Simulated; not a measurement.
# Electron bands of ZnInGaO₄

ZnInGaO₄, trigonal, space group R3m (No. 160), a = 3.361 Å and c = 26.140 Å. These bands were computed with PBE (a plane-wave cutoff of 420 eV and 8 × 8 × 8 k-points). Dots are the computed points. Zero is the top of the valence band.

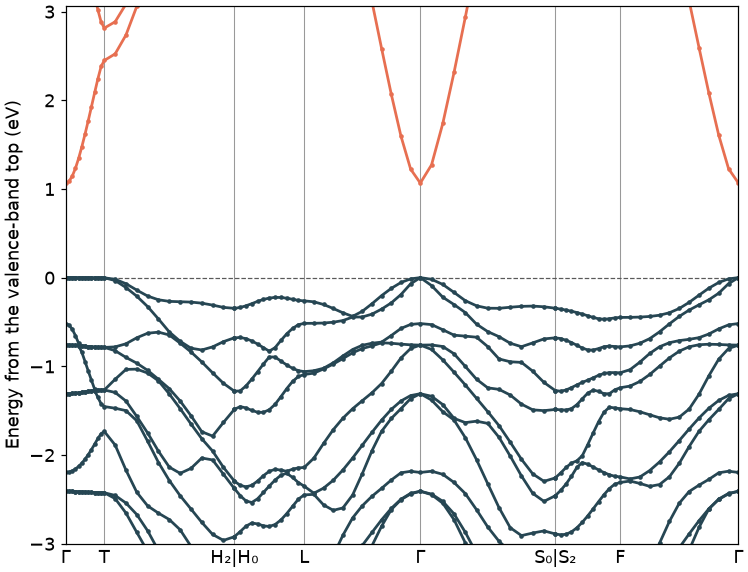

## Exercises

1. Where on the path is the highest filled state?
2. Where is the bottom of the conduction band?
3. Is the gap on this path direct, and how large is it?

## Answers

1. At Γ.
2. At Γ.
3. Direct, 1.07 eV.

PBE as a rule gives too small a gap, so the measured one is probably larger. The run leaves out spin–orbit coupling, which for In splits and shifts bands noticeably. The run says nothing on whether this crystal structure is the stable one.

Run time: 34 s on 4 threads of Arm Neoverse V2, shared host (SCF, bands and DOS, PBE, ZnInGaO4, 7 atoms, k-mesh 8×8×8, cutoff 420 eV, dense mesh 14×14×14).
